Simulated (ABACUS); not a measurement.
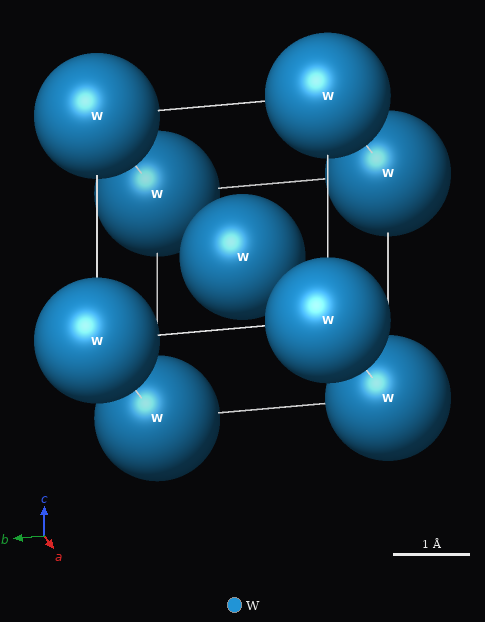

*The structure as given in the input (spheres-only view of the cell 2 times as large as that of the calculation, set on its symmetry axes, seen at an oblique angle).*

**Single-point calculation at one volume of an equation of state of W (part 1 of 2)**

W (Im-3m, 1 atom in the cell), computed with Kohn-Sham DFT of a periodic cell, PBE, PseudoDojo NC SR 0.4.1 PBE standard, no spin polarisation (ABACUS 3.10.1).

The structure derives from an entry of the Crystallography Open Database. It belongs to a series of runs on one base structure; here: volume scaled by 1.0.

**Input**
```
INPUT_PARAMETERS
suffix              W
calculation         scf
basis_type          lcao
pseudo_dir          ./
orbital_dir         ./
symmetry            1
dft_functional      pbe
ecutwfc             100
pseudo_rcut         10
nspin               1
nbands              10
ks_solver           genelpa
smearing_method     fd
smearing_sigma      0.00367493
scf_thr             1e-07
scf_nmax            100
mixing_type         broyden
mixing_beta         0.7
cal_force           1
cal_stress          1
out_mul             1
```

**File STRU**
```
ATOMIC_SPECIES
W 183.8400 W.upf

NUMERICAL_ORBITAL
W_confined-atom_7au_2s1p1d.orb

LATTICE_CONSTANT
1.8897261246

LATTICE_VECTORS
-1.5823450000 1.5823450000 1.5823450000
1.5823450000 -1.5823450000 1.5823450000
1.5823450000 1.5823450000 -1.5823450000

ATOMIC_POSITIONS
Direct

W
0.0
1
0.0000000000 0.0000000000 0.0000000000 1 1 1
```

**File KPT**
```
K_POINTS
0
Gamma
12 12 12 0 0 0
```

Run as:
```bash
OMP_NUM_THREADS=1 mpirun -np 4 abacus > log
```

**Log**
```
ABACUS v3.10.1

               Atomic-orbital Based Ab-initio Computation at UStc

 ------------------------------------------------------------------------------------

 READING GENERAL INFORMATION
                           global_out_dir = OUT.W/
                           global_in_card = INPUT
                               pseudo_dir = ./
                              orbital_dir = ./
                                    DSIZE = 4
                                    GSIZE = 1

 READING UNITCELL INFORMATION
                                    ntype = 1
                  lattice constant (Bohr) = 1.88973
              lattice constant (Angstrom) = 1

 READING ATOM TYPE 1
                               atom label = W
                      L=0, number of zeta = 2
                      L=1, number of zeta = 1
                      L=2, number of zeta = 1
             number of atom for this type = 1

                        TOTAL ATOM NUMBER = 1
DIRECT COORDINATES
    atom                   x                   y                   z     mag                  vx                  vy                  vz
taud_W1            0.0000000000        0.0000000000        0.0000000000  0.0000        0.0000000000        0.0000000000        0.0000000000

                          Volume (Bohr^3) = 106.945
                             Volume (A^3) = 15.8476

 Lattice vectors: (Cartesian coordinate: in unit of a_0)
             -1.58234            +1.58234            +1.58234
             +1.58234            -1.58234            +1.58234
             +1.58234            +1.58234            -1.58234
 Reciprocal vectors: (Cartesian coordinate: in unit of 2 pi/a_0)
                   +0           +0.315987           +0.315987
            +0.315987                  +0           +0.315987
            +0.315987           +0.315987                  +0
 The esolver type has been set to : ksdft_lcao

                PAO radial cut off (Bohr) = 10

 Read in pseudopotential file is W.upf
                     pseudopotential type = NC
          exchange-correlation functional = PBE
                 nonlocal core correction = 1
                        valence electrons = 14
                                     lmax = 3
                           number of zeta = 4
                     number of projectors = 8
                           L of projector = 0
                           L of projector = 0
                           L of projector = 1
                           L of projector = 1
                           L of projector = 2
                           L of projector = 2
                           L of projector = 3
                           L of projector = 3
     initial pseudo atomic orbital number = 10

 SETUP THE ELECTRONS NUMBER
             electron number of element W = 14
       total electron number of element W = 14
            AUTOSET number of electrons:  = 14
                           occupied bands = 7
                                   NLOCAL = 10
                                   NBANDS = 10
                                   NBANDS = 10
                                   NLOCAL = 10

%%%%%%%%%%%%%%%%%%%%%%%%%%%%%%%%%%%%%%%%%%%%%%%%%%%%%%%%%%%%%%%%%%%%%%%%%%%%%%%%%%%%%%%%%%%%%%%%%%%%%%%%%%
 Warning: the number of valence electrons in pseudopotential > 6 for W: [Xe] 4f14 5d4 6s2
 Pseudopotentials with additional electrons can yield (more) accurate outcomes, but may be less efficient.
 If you're confident that your chosen pseudopotential is appropriate, you can safely ignore this warning.
%%%%%%%%%%%%%%%%%%%%%%%%%%%%%%%%%%%%%%%%%%%%%%%%%%%%%%%%%%%%%%%%%%%%%%%%%%%%%%%%%%%%%%%%%%%%%%%%%%%%%%%%%%

 SETUP THE PLANE WAVE BASIS
 energy cutoff for charge/potential (unit:Ry) = 400
            fft grid for charge/potential = [ 36, 36, 36 ]
                        fft grid division = [ 3, 3, 3 ]
        big fft grid for charge/potential = [ 12, 12, 12 ]
                                     nbxx = 432
                                     nrxx = 11664

 SETUP PLANE WAVES FOR CHARGE/POTENTIAL
                    number of plane waves = 14579
                         number of sticks = 809

 PARALLEL PW FOR CHARGE/POTENTIAL
     PROC   COLUMNS(POT)             PW
        1            203           3646
        2            202           3645
        3            202           3644
        4            202           3644
 --------------- sum -------------------
        4            809          14579
                            number of |g| = 168
                                  max |g| = 36.1448
                                  min |g| = 0

----------- Double Check Mixing Parameters Begin ------------
mixing_type: broyden
mixing_beta: 0.7
mixing_gg0: 1
mixing_gg0_min: 0.1
mixing_ndim: 8
----------- Double Check Mixing Parameters End ------------

 LATTICE VECTORS: (CARTESIAN COORDINATE: IN UNIT OF A0)
             -1.58234            +1.58234            +1.58234
             +1.58234            -1.58234            +1.58234
             +1.58234            +1.58234            -1.58234
                       right hand lattice = 1
                                   NORM_A = 2.7407
                                   NORM_B = 2.7407
                                   NORM_C = 2.7407
                           ALPHA (DEGREE) = 109.471
                           BETA  (DEGREE) = 109.471
                           GAMMA (DEGREE) = 109.471

 The lattice vectors have been changed (STRU_SIMPLE.cif)

(for optimal symmetric configuration:)
                             BRAVAIS TYPE = 2
                     BRAVAIS LATTICE NAME = 02. Cubic I (body-centered)
                                    ibrav = 2
                                    IBRAV = 2
                                  BRAVAIS = BODY CENTERED CUBIC
                       LATTICE CONSTANT A = 3.16469
Original cell was already a primitive cell.
                        ROTATION MATRICES = 48
              PURE POINT GROUP OPERATIONS = 48
                   SPACE GROUP OPERATIONS = 48
                              POINT GROUP = O_h
               POINT GROUP IN SPACE GROUP = O_h

 SETUP K-POINTS
                                    nspin = 1
                   Input type of k points = Monkhorst-Pack(Gamma)
                                   nkstot = 1728
                       right hand lattice = 1
(for reciprocal lattice: )
                             BRAVAIS TYPE = 3
                     BRAVAIS LATTICE NAME = 03. Cubic F (face-centered)
                                    ibrav = 3
                       right hand lattice = 1
(for k-lattice: )
                             BRAVAIS TYPE = 3
                     BRAVAIS LATTICE NAME = 03. Cubic F (face-centered)
                                    ibrav = 3
                       right hand lattice = 1
                        ROTATION MATRICES = 48
                               nkstot_ibz = 72
K-POINTS REDUCTION ACCORDING TO SYMMETRY
     IBZ    DIRECT_X    DIRECT_Y    DIRECT_Z  WEIGHT  ibz2bz
       1  0.00000000  0.00000000  0.00000000  0.0006       0
       2 -0.08333333  0.08333333  0.00000000  0.0069       1
       3 -0.16666667  0.16666667  0.00000000  0.0069       2
       4 -0.25000000  0.25000000  0.00000000  0.0069       3
       5 -0.33333333  0.33333333  0.00000000  0.0069       4
       6 -0.41666667  0.41666667  0.00000000  0.0069       5
       7  0.50000000  0.50000000  0.00000000  0.0035       6
       8 -0.16666667  0.08333333  0.08333333  0.0139      13
       9 -0.08333333 -0.16666667  0.25000000  0.0278      14
      10 -0.08333333 -0.25000000  0.33333333  0.0278      15
      11 -0.08333333 -0.33333333  0.41666667  0.0278      16
      12  0.50000000  0.41666667  0.08333333  0.0278      17
      13 -0.33333333  0.16666667  0.16666667  0.0139      26
      14 -0.16666667 -0.25000000  0.41666667  0.0278      27
      15  0.50000000  0.33333333  0.16666667  0.0278      28
      16  0.41666667  0.41666667  0.16666667  0.0139      29
      17  0.50000000  0.25000000  0.25000000  0.0139      39
      18  0.41666667  0.33333333  0.25000000  0.0278      40
      19  0.33333333  0.33333333  0.33333333  0.0046      52
      20 -0.08333333 -0.08333333  0.25000000  0.0046     157
      21 -0.08333333 -0.16666667  0.33333333  0.0139     158
      22 -0.08333333 -0.25000000  0.41666667  0.0139     159
      23  0.50000000  0.33333333  0.08333333  0.0139     160
      24  0.41666667  0.41666667  0.08333333  0.0069     161
      25  0.08333333  0.08333333 -0.08333333  0.0035     167
      26 -0.16666667 -0.16666667  0.41666667  0.0139     170
      27  0.50000000  0.25000000  0.16666667  0.0278     171
      28  0.41666667  0.33333333  0.16666667  0.0278     172
      29 -0.16666667  0.16666667  0.08333333  0.0139     178
      30  0.41666667  0.25000000  0.25000000  0.0139     183
[... 42 further k points ...]

                               nkstot now = 72
[... K-POINTS DIRECT COORDINATES: 72 rows ...]

           k-point number in this process = 72
       minimum distributed K point number = 72
[... stars of the k points ...]

[... K-POINTS CARTESIAN COORDINATES: 72 rows ...]

[... K-POINTS DIRECT COORDINATES: 72 rows ...]

 SETUP PLANE WAVES FOR WAVE FUNCTIONS
     energy cutoff for wavefunc (unit:Ry) = 100
              fft grid for wave functions = [ 36, 36, 36 ]
                    number of plane waves = 3043
                         number of sticks = 281

 PARALLEL PW FOR WAVE FUNCTIONS
     PROC   COLUMNS(POT)             PW
        1             70            760
        2             70            760
        3             71            762
        4             70            761
 --------------- sum -------------------
        4            281           3043

 SET NONLOCAL PSEUDOPOTENTIAL PROJECTORS
 max number of nonlocal projetors among all species is 8

 -------------------------------------------
 SELF-CONSISTENT
 -------------------------------------------

 SETUP SEARCHING RADIUS FOR PROGRAM TO SEARCH ADJACENT ATOMS
                  longest orb rcut (Bohr) = 7
   longest nonlocal projector rcut (Bohr) = 2.06
                     search radius (Bohr) = 18.1
              searching radius is (Bohr)) = 18.1
         searching radius unit is (Bohr)) = 1.89
                         PeriodicBoundary = 1
                        Radius(unit:lat0) = 9.59
                                   glayer = [ 6, 6, 6 ]
                             glayer_minus = [ 5, 5, 5 ]

Find the coordinate range of the input atom(unit:lat0).
                                  min_tau = [ -23.7, -23.7, -23.7 ]
                                  max_tau = [ 23.7, 23.7, 23.7 ]
                                BoxNumber = [ 11, 11, 11 ]

 SETUP EXTENDED REAL SPACE GRID FOR GRID INTEGRATION
                          real space grid = [ 36, 36, 36 ]
                 big cell numbers in grid = [ 12, 12, 12 ]
             meshcell numbers in big cell = [ 3, 3, 3 ]
                        extended fft grid = [ 20, 20, 20 ]
                dimension of extened grid = [ 53, 53, 53 ]
                            UnitCellTotal = 125
              Atom number in sub-FFT-grid = 1
    Local orbitals number in sub-FFT-grid = 10
                                ParaV.nnr = 3725
                                 init_chg = atomic

 LCAO ALGORITHM --------------- ION=   1  ELEC=   1--------------------------------

 Density error is 0.0263653081398
----------------------------------------------------------
     Energy           Rydberg                 eV
```
